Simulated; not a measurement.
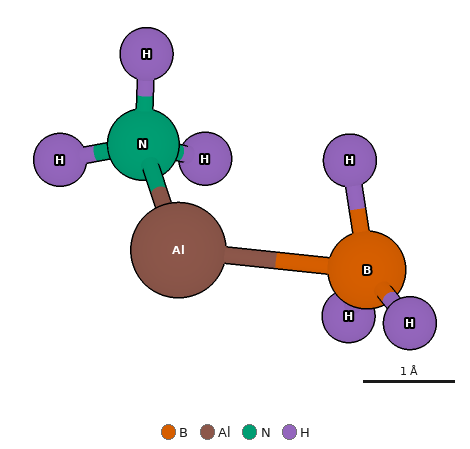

The structure (ball-and-stick view, seen at a tilt). Sticks mark near contacts.

## Single-point calculation of AlBNH6 (charge +1)

System: AlBNH6, charge +1.
Method: RKS PBE-D4/def2-TZVPP.

The geometry comes from this level: PBE0-D4/def2-TZVP.

Input file
```yaml
crystal:
  periodic: [false, false, false]
  atoms:
    - {symbol: B, position_ang: [-1.061031, 1.148039, -1.370663]}
    - {symbol: Al, position_ang: [0.552209, 0.868538, -0.044191]}
    - {symbol: N, position_ang: [0.451609, -1.014246, 0.796635]}
    - {symbol: H, position_ang: [-0.456813, 0.209347, -1.865049]}
    - {symbol: H, position_ang: [-1.586848, 0.885164, -0.297417]}
    - {symbol: H, position_ang: [-1.249818, 2.165882, -1.941303]}
    - {symbol: H, position_ang: [1.355324, -1.366597, 1.114097]}
    - {symbol: H, position_ang: [0.086097, -1.703584, 0.137737]}
    - {symbol: H, position_ang: [-0.166178, -1.042914, 1.609723]}
basis:
  gaussian: {orbitals: def2-TZVPP}
total_charge: 1
hamiltonian: {xc: pbe, dispersion: d4}
```

Launch command:
```bash
dft run in.yaml --threads 2 --pin off --events-out ev --progress --plain --max-ram 4352MiB
```

Output
```
Functional definition: PBE
  name "PBE"
  cite "Perdew, Burke & Ernzerhof, Phys. Rev. Lett. 77, 3865 (1996) doi:10.1103/PhysRevLett.77.3865"
  parent pbe
  parameter kappa = 0.804
  parameter beta = 0.06672455060314922
  exchange = pbe_x(kappa = kappa, mu = beta*pi^2/3)
  correlation = pbe_c(beta = beta)
947 factors; their error is unknown
mean field evaluation 1: about -8819.3190 eV, gradient 1.1e2 eV
mean field evaluation 2: about -8686.5975 eV, gradient 1.8e2 eV
mean field evaluation 4: about -8841.3112 eV, gradient 4.4e1 eV
mean field evaluation 8: about -8848.0887 eV, gradient 1.7e-1 eV
mean field evaluation 16: about -8848.0780 eV, gradient 1.9e-4 eV
mean field -8848.07804778 eV, -325.1608708133 hartree, gradient 6.7e-5 eV, S^2 0.000000; 0 other end points of the search recorded, 0 dependent functions left out
reference -8848.07809077 eV, -325.1608723931 hartree; 15, 15 occupied and 173, 173 virtual orbitals, 947 factors
Total energy: -8848.19519820 eV, -325.1651760117 hartree
```

Results in brief

```tsv
quantity	value
outcome	converged
total energy	−8848.1952 eV
mean-field energy	−8848.0781 eV
dispersion energy	−0.1171 eV
SCF solution under orbital rotations	stable
hardware	2 threads of Arm Neoverse V1, 95 GiB of memory available, shared host
wall time	2 s (CPU time 3.9 s)
peak memory	0.18 GiB
```
